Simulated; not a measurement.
# CrAgO2: further runs on the relaxed cell, part 3 of 4

The task, for CrAgO2: repeat the electronic structure at other levels of theory.

DFT PBE, scalar-relativistic, plane waves, PAW. The steps go on from the part before. Steps at another level of theory say so in their titles or inputs.

### Step 7. Level of theory: PBE+U

Contents of input.yaml:

```yaml
crystal:
  lattice:
    - [1.5084107389, 0.8708813462, 6.2350068793]
    - [-1.5084107389, 0.8708813462, 6.2350068793]
    - [0.0, -1.7417626923, 6.2350068793]
  atoms:
    - { symbol: Cr, position: [0.5, 0.5, 0.5], spin: 3.0 }
    - { symbol: Ag, position: [0.0, 0.0, 0.0] }
    - { symbol: O, position: [0.1137856655, 0.1137856655, 0.1137856655] }
    - { symbol: O, position: [0.8862143345, 0.8862143345, 0.8862143345] }
basis:
  ecutwfc: 420
kpoints:
  mp_grid: { grid: [12, 12, 12] }
  band_path:
    path:
      - [[0.0, 0.0, 0.0], [0.5, 0.5, 0.5], [0.82032706, 0.17967294, 0.5]]
      - [[0.5, -0.17967294, 0.17967294], [0.5, 0.0, 0.0], [0.0, 0.0, 0.0], [0.33983647, -0.33983647, 0.0]]
      - [[0.66016353, 0.0, 0.33983647], [0.5, 0.0, 0.5], [0.0, 0.0, 0.0]]
    npoints: 14
hamiltonian:
  xc: pbe
  hubbard: { sites: [{ species: Cr, l: d, u_eff: 3.7 }] }
scf:
  occupations: { method: gaussian, width: 0.02 }
  n_extra_bands: 10
output:
  forces: true
  stress: true
  eigenvalues: true
  populations: true
  dos: { projected: true, de: 0.02, nscf_kmesh: { grid: [18, 18, 18] } }
  bader: true
  write_density: true
  write_potential: true
  elf: true
  volumetric_format: npy
magnetization:
  spin_polarized: true
```

The run is started by

```sh
> dft run input.yaml --threads 1 --pin off --max-ram 2560MiB --backend cpu --events-out ev --progress --plain --runs-dir out
```

Output:

```text
Warning: RAYON_NUM_THREADS=1 ignored (pool sized by the plan → 1); use --threads N
basis.fft_grid_basis auto: the FFT boxes are laid along the combinations [[1, -1, 0], [0, 1, 0], [0, -1, 1]] of the cell's own vectors, 3.017, 6.474 and 3.017 Å long. The dense box has 24×45×24 points. Along the cell's own vectors, as sized, it would have 45×45×45, 3.52 times as many. Of the 12 symmetry operations that the crystal satisfies within crystal.symmetry.tolerance (time reversal apart; of a slab, those that keep its plane) the dense box along the cell's own vectors carries 12, and the one as laid loses 8 of those. basis.fft_grid_basis: typed keeps the cell's own vectors: state it where this run's energies or levels are differenced outside the engine with another run's, or held beside a run that keeps those vectors. Those combinations have planes normal to reciprocal vector 3, as the cell's own vectors have. Each planar average written beside output.write_density, output.write_potential has a row for each plane of the box: 24. The volumetric files lie along those combinations, not along the cell's own vectors: a cube or XSF file states them, and fields.json those of NumPy files.
Cr: projections on atomic orbitals take those of the free atom [Ne] 3s2 3p6 3d5 4s1, of charge +0.00 (hamiltonian.pseudopotentials.projection_atoms); the dataset's partial waves leave at most 7.0e-7 of an orbital's norm unspanned inside its sphere
Ag: projections on atomic orbitals take those of the free atom [Ar 3d10] 4s2 4p6 4d10 5s1, of charge +0.00 (hamiltonian.pseudopotentials.projection_atoms); the dataset's partial waves leave at most 1.2e-5 of an orbital's norm unspanned inside its sphere
O: projections on atomic orbitals take those of the free atom [He] 2s2 2p4, of charge +0.00 (hamiltonian.pseudopotentials.projection_atoms); the dataset's partial waves leave at most 1.9e-8 of an orbital's norm unspanned inside its sphere
scf.n_extra_bands = 10 over 23 filled bands (N_el = 45.0): the run solves 33 bands
Engine: dft, x86_64-unknown-linux-gnu
Pseudopotentials: kind: paw
Pseudopotential: Cr, paw, valence charge 14, recommended cutoff 420 eV (normal), Cr.paw
Pseudopotential: Ag, paw, valence charge 19, recommended cutoff 420 eV (normal), Ag.paw
Pseudopotential: O, paw, valence charge 6, recommended cutoff 420 eV (normal), O.paw
Functional definition: PBE
  parameter kappa = 0.804
  parameter beta = 0.06672455060314922
  exchange = pbe_x(kappa = kappa, mu = beta*pi^2/3)
  correlation = pbe_c(beta = beta)
Crystal: 4 atoms, lattice volume = 49.144 Å³
Basis set: ecut = 420 eV, 927 PW (Γ), FFT grids on a1−a2, a2, −a2+a3, exchange–correlation on 48×90×48 points (8 copies of the dense FFT grid, shifted against one another)
Bands: 33, of which v1, the nominal top of the filled ones, is band 23 counted from 1 (22 counted from 0)
Symmetry: 12 space group operations
Space group: R-3m (ITA 166), of the structure as read, at distance tolerance 3.7e-5 Å
Magnetic group: BNS 166.97 (UNI 1327), of the structure as read, at distance tolerance 3.7e-5 Å
k-points: 189 of 1728
Non-local potential: Cr, projectors of the file, l = 0: 3, l = 1: 2, l = 2: 3, l = 3: 1
Non-local potential: Ag, projectors of the file, l = 0: 3, l = 1: 2, l = 2: 2, l = 3: 1
Non-local potential: O, projectors of the file, l = 0: 2, l = 1: 2, l = 2: 1
PAW form: soft (Blöchl's): semilocal exchange-correlation on the pseudo side does not see the compensation charge
PAW one-centre angular grid: Cr, 590 points (default); XC on 64 Gauss nodes
PAW one-centre angular grid: Ag, 590 points (default); XC on 64 Gauss nodes
PAW one-centre angular grid: O, 110 points (default); XC on 64 Gauss nodes
Initial density: superposition of atomic densities (chi_scale 0.1, normalization cell, long waves kept (reshape's long-wave potential 0.60 eV rms))
Starting moments: Σ|m| = 3 μB on 1 of 4 sites
Initial wavefunctions: pseudopotential atomic-orbital guess
Functional: x = pbe(κ = 0.804, μ = 0.2195149727645171), c = pbe(β = 0.06672455060314922)
SCF iter   1: F=—  HF=-12100.382415 eV  |F-HF|=—  |Δ(HF+E_count)|=         —  Δρ=5.06e-2 (↑5.06e-2 ↓3.31e-2)  dr2=3.49e0  dr2_m=2.97e-1  M=2.931 μB ∫|m|=3.361 μB  β_m=1.00  ethr=3.10e-3  ⟨swp⟩=5.0  Hψ=46334  notcnv=0
preconditioner: auto → none  [insulator: Δε(μ)=0.021 eV  Ē_g=14.136 eV  σ=0.020 eV  W_gap=0.54  n_scr=16 (ndim 8)  ℏωp=28.5 eV  f_vac=0.000  D(μ)=0.91/eV (n_scr^D=2)  ε∞_Penn≈5.1]
SCF iter   2: F=—  HF=-12100.945706 eV  |F-HF|=—  |Δ(HF+E_count)|=   5.63e-1  Δρ=3.64e-2 (↑3.64e-2 ↓1.56e-2)  dr2=1.01e0  dr2_m=1.24e-1  M=3.000 μB ∫|m|=3.620 μB  β_m=1.00  ethr=3.10e-3  ⟨swp⟩=2.5  Hψ=24000  notcnv=0  defer=1739
SCF iter   3: F=—  HF=-12101.012368 eV  |F-HF|=—  |Δ(HF+E_count)|=   6.67e-2  Δρ=1.73e-2 (↑1.73e-2 ↓1.17e-2)  dr2=1.60e-1  dr2_m=1.46e-2  M=3.000 μB ∫|m|=3.475 μB  β_m=0.30  ethr=2.24e-3  ⟨swp⟩=2.0  Hψ=17662  notcnv=0  defer=1718
SCF iter   4: F=—  HF=-12101.230064 eV  |F-HF|=—  |Δ(HF+E_count)|=   2.18e-1  Δρ=1.18e-2 (↑1.18e-2 ↓8.65e-3)  dr2=5.21e-2  dr2_m=9.72e-3  M=3.000 μB ∫|m|=3.446 μB  β_m=0.30  ethr=3.56e-4  ⟨swp⟩=2.1  Hψ=16006  notcnv=0  defer=1705
SCF iter   5: F=—  HF=-12101.364004 eV  |F-HF|=—  |Δ(HF+E_count)|=   1.34e-1  Δρ=5.59e-3 (↑3.10e-3 ↓5.59e-3)  dr2=1.11e-2  dr2_m=5.36e-3  M=3.000 μB ∫|m|=3.420 μB  β_m=0.30  ethr=1.16e-4  ⟨swp⟩=2.1  Hψ=18531  notcnv=0  defer=1705
SCF iter   6: F=—  HF=-12101.423480 eV  |F-HF|=—  |Δ(HF+E_count)|=   5.95e-2  Δρ=7.70e-3 (↑7.70e-3 ↓1.50e-3)  dr2=2.29e-2  dr2_m=8.58e-3  M=3.000 μB ∫|m|=3.372 μB  β_m=0.30  ethr=2.48e-5  ⟨swp⟩=2.1  Hψ=20800  notcnv=0  defer=1702
SCF iter   7: F=—  HF=-12101.454617 eV  |F-HF|=—  |Δ(HF+E_count)|=   3.11e-2  Δρ=4.06e-3 (↑4.06e-3 ↓2.66e-3)  dr2=1.03e-3  dr2_m=5.06e-3  M=3.000 μB ∫|m|=3.354 μB  β_m=0.30  ethr=2.48e-5  ⟨swp⟩=2.3  Hψ=19171  notcnv=0  defer=1714
SCF iter   8: F=—  HF=-12101.473321 eV  |F-HF|=—  |Δ(HF+E_count)|=   1.87e-2  Δρ=3.63e-3 (↑3.63e-3 ↓2.49e-3)  dr2=6.89e-4  dr2_m=4.20e-3  M=3.000 μB ∫|m|=3.332 μB  β_m=0.30  ethr=2.30e-6  ⟨swp⟩=2.0  Hψ=15868  notcnv=0  defer=1715
SCF iter   9: F=—  HF=-12101.484014 eV  |F-HF|=—  |Δ(HF+E_count)|=   1.07e-2  Δρ=2.67e-3 (↑2.52e-3 ↓2.67e-3)  dr2=2.38e-5  dr2_m=3.03e-3  M=3.000 μB ∫|m|=3.315 μB  β_m=0.30  ethr=1.53e-6  ⟨swp⟩=2.0  Hψ=18767  notcnv=0  defer=1715
SCF iter  10: F=—  HF=-12101.490327 eV  |F-HF|=—  |Δ(HF+E_count)|=   6.31e-3  Δρ=2.78e-3 (↑2.78e-3 ↓2.04e-3)  dr2=3.09e-4  dr2_m=2.61e-3  M=3.000 μB ∫|m|=3.298 μB  β_m=0.30  ethr=5.28e-8  ⟨swp⟩=2.0  Hψ=20131  notcnv=0  defer=1715
Mixer restart at iter 10: flushing history
spin-set hold released at iteration 10 (site moments contracting): the magnetisation degrees of freedom join the quasi-Newton model from the next iteration; the mixer history was flushed
SCF iter  11: F=—  HF=-12101.494110 eV  |F-HF|=—  |Δ(HF+E_count)|=   3.78e-3  Δρ=2.15e-3 (↑2.15e-3 ↓1.96e-3)  dr2=2.80e-5  dr2_m=1.90e-3  M=3.000 μB ∫|m|=3.286 μB  β_m=0.65  ethr=5.28e-8  ⟨swp⟩=2.1  Hψ=20406  notcnv=0  defer=1715
SCF iter  12: F=—  HF=-12101.501210 eV  |F-HF|=—  |Δ(HF+E_count)|=   7.10e-3  Δρ=2.75e-3 (↑2.75e-3 ↓5.59e-4)  dr2=5.62e-3  dr2_m=5.64e-4  M=3.000 μB ∫|m|=3.234 μB  β_m=0.49  ethr=5.28e-8  ⟨swp⟩=2.7  Hψ=24281  notcnv=0  defer=1714
SCF iter  13: F=—  HF=-12101.500250 eV  |F-HF|=—  |Δ(HF+E_count)|=   9.61e-4  Δρ=6.41e-4 (↑2.88e-4 ↓6.41e-4)  dr2=8.10e-5  dr2_m=9.20e-5  M=3.000 μB ∫|m|=3.227 μB  β_m=0.72  ethr=5.28e-8  ⟨swp⟩=3.0  Hψ=26300  notcnv=0  defer=1716
SCF iter  14: F=—  HF=-12101.500384 eV  |F-HF|=—  |Δ(HF+E_count)|=   1.34e-4  Δρ=1.40e-4 (↑4.14e-5 ↓1.40e-4)  dr2=6.94e-6  dr2_m=3.26e-6  M=3.000 μB ∫|m|=3.221 μB  β_m=0.84  ethr=5.28e-8  ⟨swp⟩=2.0  Hψ=19356  notcnv=0  defer=1716
SCF iter  15: F=—  HF=-12101.500395 eV  |F-HF|=—  |Δ(HF+E_count)|=   1.08e-5  Δρ=1.31e-4 (↑1.31e-4 ↓9.60e-5)  dr2=3.72e-5  dr2_m=2.62e-7  M=3.000 μB ∫|m|=3.220 μB  β_m=0.56  ethr=1.54e-8  ⟨swp⟩=2.1  Hψ=18326  notcnv=0  defer=1716  recentre
SCF iter  16: F=—  HF=-12101.500385 eV  |F-HF|=—  |Δ(HF+E_count)|=   9.20e-6  Δρ=1.89e-5 (↑1.86e-5 ↓1.89e-5)  dr2=7.72e-8  dr2_m=1.40e-7  M=3.000 μB ∫|m|=3.220 μB  β_m=0.76  ethr=2.22e-10  ⟨swp⟩=11.6  Hψ=88865  notcnv=0
SCF iter  17: F=—  HF=-12101.500386 eV  |F-HF|=—  |Δ(HF+E_count)|=   1.27e-7  Δρ=1.12e-5 (↑7.66e-6 ↓1.12e-5)  dr2=1.19e-7  dr2_m=7.73e-9  M=3.000 μB ∫|m|=3.219 μB  β_m=0.62  ethr=1.71e-10  ⟨swp⟩=7.3  Hψ=59990  notcnv=0
SCF iter  18: F=-12101.500386 eV  HF=-12101.500386 eV  |F-HF|=6.53e-10  |Δ(HF+E_count)|=   3.23e-8  Δρ=1.31e-6 (↑1.31e-6 ↓1.06e-6)  dr2=1.18e-9  dr2_m=3.52e-10  M=3.000 μB ∫|m|=3.219 μB  ethr=1.71e-10  ⟨swp⟩=4.9  Hψ=57987  notcnv=0
SCF 1 converged in 18 iterations: F = -12101.500386 eV  dr2 = 1.18e-9
NSCF: frozen V_eff on 101 k-points
NSCF: frozen V_eff on 580 k-points
SCF converged after 18 iterations
Magnetization: 3.0000 μB (24.0000 up, 21.0000 down)
Absolute magnetization: 3.2218 μB (∫|ρ↑−ρ↓|, with the PAW one-centre terms)
Spin contamination: 0.0333 ħ² per cell (⟨S²⟩ above its minimum at these occupations)
Per-site moments (μB) at R_I (Å): [(2.500233567886222, 0.8262505408659375), (0.004324698973354655, 0.8779498288583081), (-0.043008313824626956, 0.8262505408659375), (-0.04300831382462693, 0.8262505408659375)]
Free energy (F): -12101.500386 eV
Harris-Foulkes:  -12101.500386 eV  (|F-HF|=6.53e-10)
Internal energy: -12101.500386 eV  (E = F + TS)
E sigma→0 (E₀):  -12101.500386 eV
Fermi energy:    12.273642 eV
--- Per-component energies (eV) ---
  E_band       = -535.483682
  E_kinetic    = 1216.278587
  E_local      = -4706.601312  (includes V_loc(G=0)·N_el)
  E_nonlocal   = 257.845035
  E_hartree    = 2010.636996
  E_xc         = -469.765147
  E_vxc        = -598.159876  (∫ρ·V_xc dr)
  E_hubbard    = 1.939590  (on-site DFT+U / exact-exchange correction)
  E_vhub       = -4.083450  (the Hubbard potential's part of the band-sum identity)
  E_paw        = -5414.101162  (= ΣΔE_a)
  E_vpaw       = -722.040657  (= ΣTr[D̂ρ^β])
  E_aug_tail   = 0.005471  (compensation charges beyond the density's cutoff)
  E_ewald      = -4997.738443
  E_smearing   = -0.000000  (= −TS)
  E_closure    = 0.000000  (closes the sum)
  Σ components = -12101.500386   (vs F -12101.500386, Δ=0.00e0)
--- Forces (eV/Å), atoms counted from 1 ---
  atom   1  Cr     0.00000000     0.00000000    -0.00000000
  atom   2  Ag    -0.00000000     0.00000000    -0.00000000
  atom   3  O      0.00000000    -0.00000000    -0.38043762
  atom   4  O     -0.00000000     0.00000000     0.38043762
  max |Σ_I F_I| component: 1.05e-30 eV/Å
--- Stress (GPa, compression-positive) ---
        3.948500       0.000000       0.000000
        0.000000       3.948500      -0.000000
        0.000000      -0.000000      -0.070059
  P = ⅓ Tr σ = 2.6090 GPa (26.090 kbar)
--- Band table (eV; the first three rows and the last of 378) ---
  k-point 0 ↑: bands = ["-79.2888", "-60.9526", "-42.7933", "-42.7335", "-42.7335", "-32.2650", "-32.2214", "-32.2214", "-7.2730", "-5.7032", "4.3157", "6.7199", "6.7199", "6.8078", "8.1346", "8.1346", "8.8787", "8.8787", "8.9073", "9.6831", "9.6831", "10.0840", "10.0840", "10.1509", "13.4717", "15.5324", "15.5324", "17.9774", "20.2498", "23.1210", "28.2731", "29.0274", "29.0274"]
  k-point 1 ↑: bands = ["-79.2883", "-60.9507", "-42.7928", "-42.7385", "-42.7347", "-32.2632", "-32.2322", "-32.2238", "-7.2032", "-5.7074", "4.4143", "6.5101", "6.7921", "6.9194", "8.0893", "8.2102", "8.7365", "8.8638", "9.1110", "9.3569", "9.3895", "10.1206", "10.2389", "10.3636", "13.5908", "15.3186", "15.4979", "18.2782", "20.4607", "23.4057", "27.6912", "28.2537", "29.2227"]
  k-point 2 ↑: bands = ["-79.2870", "-60.9460", "-42.7913", "-42.7521", "-42.7382", "-32.2615", "-32.2579", "-32.2302", "-7.0082", "-5.7217", "4.6919", "6.1012", "6.9942", "7.1673", "7.9513", "8.3087", "8.4124", "8.7683", "8.9924", "8.9949", "9.4518", "10.1908", "10.3820", "10.6490", "13.7945", "14.9507", "15.4210", "18.9753", "21.0344", "24.1616", "25.8305", "26.8978", "28.6580"]
  k-point 188 ↓: bands = ["-79.2856", "-57.8544", "-42.7913", "-42.7314", "-42.7314", "-29.2294", "-29.2294", "-29.1541", "-7.1202", "-5.8852", "6.5373", "6.8049", "7.0855", "7.8022", "7.8022", "8.1477", "8.1477", "8.5243", "8.5243", "10.5272", "10.5272", "14.4955", "15.6539", "15.6539", "16.2249", "17.1458", "17.1467", "17.1467", "21.3111", "23.9513", "28.5668", "29.9967", "29.9967"]
Occupation matrices written to <dir>
--- Löwdin populations: 4 sites ---
  site symbol       q [e]    m [muB]
     0     Cr     12.6971     2.9856
     1     Ag     18.4710     0.0430
     2      O      6.8200    -0.0388
     3      O      6.8200    -0.0388
  spilling = 0.004265 (of n_electrons = 45.000000)
--- Bader charges: 4 sites ---
  site symbol  charge [e]  shift [e]    m [muB]
     0     Cr      1.8118     0.0011     2.8980
     1     Ag      0.4815     0.0006     0.0346
     2      O     -1.1467     0.0002     0.0337
     3      O     -1.1467     0.0002     0.0337
  estimated error of the sums over rays = 4.2e-4 e
```

Wall time 3.3 min (1 thread of Intel Xeon Platinum 8259CL at 2.50GHz (Skylake/Cascade Lake), shared host); peak memory 1.4 GiB.

By site:

| atom | moment in the atom's sphere (μB) | Löwdin electrons | Bader charge (e) | Bader volume (Å³) |
| --- | --- | --- | --- | --- |
| Cr1 | 2.50 | 12.70 | +1.81 | 8.0 |
| Ag2 | 0.00 | 18.47 | +0.48 | 18.5 |
| O3 | -0.04 | 6.82 | -1.15 | 11.3 |
| O4 | -0.04 | 6.82 | -1.15 | 11.3 |

The Löwdin counts miss 0.19 of the 45 electrons, which the atomic orbitals do not span, so they are no charges.

bands.tsv at the labelled points (eV, zero at the valence-band top; the bands nearest the gap):

| point | band 22 up | band 21 dn | band 23 up | band 24 up | band 25 up | band 22 dn | band 26 up | band 27 up |
| --- | --- | --- | --- | --- | --- | --- | --- | --- |
| Γ | -1.46 | -1.53 | -1.46 | -1.39 | 1.93 | 1.47 | 3.99 | 3.99 |
| T | -0.95 | -1.01 | -0.95 | -0.51 | 2.96 | 2.96 | 3.89 | 3.89 |
| H2 | -1.40 | -0.56 | -0.85 | -0.06 | 3.35 | 4.39 | 3.37 | 5.76 |
| H0 | -1.40 | -0.56 | -0.85 | -0.06 | 3.35 | 4.39 | 3.37 | 5.76 |
| L | -1.63 | -0.35 | -0.99 | -0.36 | 3.01 | 2.81 | 3.49 | 3.80 |
| Γ | -1.46 | -1.53 | -1.46 | -1.39 | 1.93 | 1.47 | 3.99 | 3.99 |
| S0 | -1.43 | -0.56 | -0.81 | -0.08 | 3.35 | 4.38 | 3.35 | 6.04 |
| S2 | -1.43 | -0.56 | -0.81 | -0.08 | 3.35 | 4.38 | 3.35 | 6.04 |
| F | -1.60 | -0.58 | -1.14 | -0.08 | 3.17 | 3.21 | 3.27 | 3.92 |
| Γ | -1.46 | -1.53 | -1.46 | -1.39 | 1.93 | 1.47 | 3.99 | 3.99 |

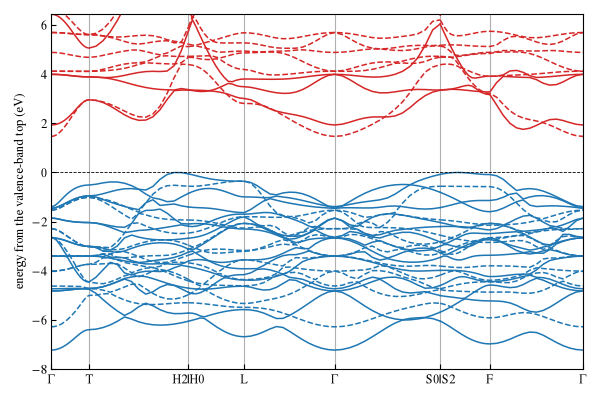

Bands along the path; filled bands blue, empty bands red. Spin down is dashed. Deeper bands lie below the window drawn.

Counts of states by energy window (eV from the valence-band top), total and by projection:

```
from  to  total  Cr 3d  Ag 4d  O 2p
  -7  -6   1.00   0.33   0.09  0.52
  -6  -5   2.35   0.35   0.49  1.41
  -5  -4   4.84   0.59   1.88  2.06
  -4  -3   5.47   0.56   2.74  2.02
  -3  -2   5.81   0.71   3.32  1.62
  -2  -1   3.36   0.98   0.67  1.52
  -1   0   2.14   0.57   0.52  0.86
   0   1   0.01   0.00   0.00  0.00
   1   2   0.12   0.03   0.02  0.02
   2   3   1.35   0.27   0.14  0.24
   3   4   2.11   1.11   0.03  0.52
   4   5   3.24   2.61   0.02  0.26
   5   6   2.20   1.52   0.01  0.39
   6   7   0.27   0.01   0.00  0.02
```

A further 20 or so states lie below the table's range.

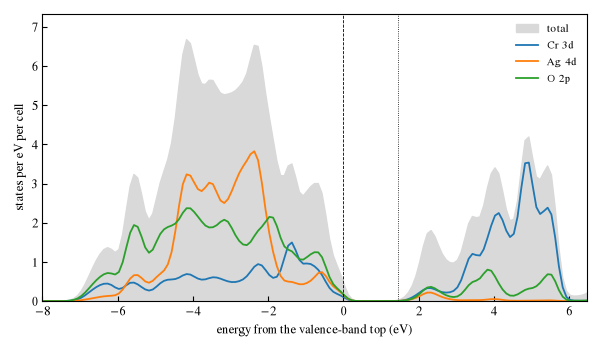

Total and projected density of states, smoothed over about 0.40 eV. The dotted line marks the lowest empty level found on the path.

The maps below are laid out on this run's own conventional cell (a, b, c = 3.017, 3.017, 18.705 Å).

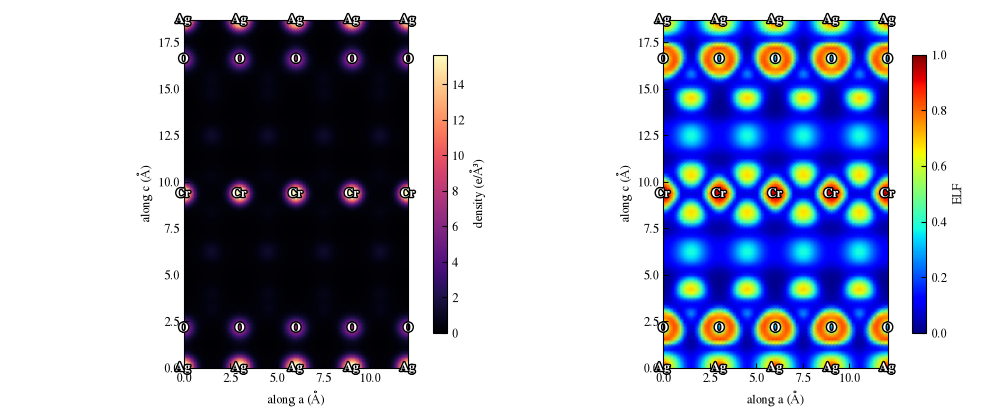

Density (left) and ELF (right) in a lattice plane of the grid's cell (edges 3.02 and 18.71 Å, at 0.000 of the third edge), which holds Cr and Ag and O. Only atoms in the plane are labelled; the density scale stops at 15.67 e/Å³. Both are smooth fields of the valence electrons: close to the nuclei they are not physical.

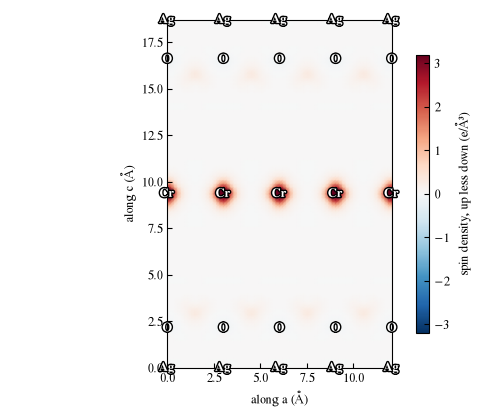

Spin density in a lattice plane of the grid's cell (edges 3.02 and 18.71 Å, at 0.000 of the third edge), which holds Cr and Ag and O.

Maxima of ELF outside the ion cores: 0.86 on the O–Cr line, 0.6 Å from O; 0.85 in the shell around O, 0.6 Å from O.

### Step 8. A run with other settings

Contents of input.yaml:

```yaml
crystal:
  lattice:
    - [1.5084107389, 0.8708813462, 6.2350068793]
    - [-1.5084107389, 0.8708813462, 6.2350068793]
    - [0.0, -1.7417626923, 6.2350068793]
  atoms:
    - { symbol: Cr, position: [0.5, 0.5, 0.5], spin: 3.0 }
    - { symbol: Ag, position: [0.0, 0.0, 0.0] }
    - { symbol: O, position: [0.1137856655, 0.1137856655, 0.1137856655] }
    - { symbol: O, position: [0.8862143345, 0.8862143345, 0.8862143345] }
basis:
  ecutwfc: 420
kpoints:
  mp_grid: { grid: [1, 1, 1] }
hamiltonian:
  xc: pbe
  hubbard: { sites: [{ species: Cr, l: d, u_eff: 3.7 }] }
scf:
  occupations: { method: gaussian, width: 0.02 }
  max_iter: 80
output:
  forces: true
  eigenvalues: true
  stress: true
magnetization:
  spin_polarized: true
```

The run is started by

```sh
> dft run input.yaml --threads 1 --pin off --max-ram 2560MiB --backend cpu --events-out ev --progress --plain --runs-dir out
```

Output (excerpt; [...] marks lines left out):

```text
Warning: RAYON_NUM_THREADS=1 ignored (pool sized by the plan → 1); use --threads N
[...]
Cr: projections on atomic orbitals take those of the free atom [Ne] 3s2 3p6 3d5 4s1, of charge +0.00 (hamiltonian.pseudopotentials.projection_atoms); the dataset's partial waves leave at most 7.0e-7 of an orbital's norm unspanned inside its sphere
[...]
--- Forces (eV/Å), atoms counted from 1 ---
  atom   1  Cr     0.00000000     0.00000000     0.00000000
  atom   2  Ag     0.00000000     0.00000000    -0.00000000
  atom   3  O      0.00000000     0.00000000     2.23715574
  atom   4  O      0.00000000    -0.00000000    -2.23715574
[...]
--- Stress (GPa, compression-positive) ---
        3.729934      -0.000000      -0.000000
        0.000000       3.729934      -0.000000
        0.000000      -0.000000     -37.444342
  P = ⅓ Tr σ = -9.9948 GPa (-99.948 kbar)
--- Band table (eV) ---
[...]
Occupation matrices written to <dir>
```

It took 5.2 s on 1 thread of Intel Xeon Platinum 8259CL at 2.50GHz (Skylake/Cascade Lake), shared host; peak memory 0.37 GiB.

### Step 9. A look at that input

The run converged and reported no error, with warnings (stability check not made). That alone doesn't make the input a sound one.

The suspect setting: kpoints.mp_grid.grid is [1, 1, 1]. Band dispersion is ignored when only one k-point is used.

To undo it: set kpoints.mp_grid.grid to [12, 12, 12].

| run | ending | energy change | pressure (GPa) | gap (eV) | abs. moment (μB) | force (eV/Å) | cycles | time |
| --- | --- | --- | --- | --- | --- | --- | --- | --- |
| step 7 | converged | 0 | 2.6 | 1.47 | 3.22 | 0.38 | 18 | 3.3 min |
| altered | converged | -107.0 meV/atom | -10.0 | 2.61 | 3.51 | 2.24 | 22 | 5.2 s |

Changing the k-point mesh moves the energy by -107.0 meV/atom, and the pressure goes from 2.6 to -10.0 GPa, the gap on the mesh goes from 1.47 to 2.61 eV, the absolute moment goes from 3.22 to 3.51 μB and the largest force goes from 0.38 to 2.24 eV/Å. The energy is not variational in the mesh, so the sign tells nothing. A gap read on a mesh depends on which points the mesh holds, and a coarse mesh shifts the density too.

(Part 3 of 4 ends here.)
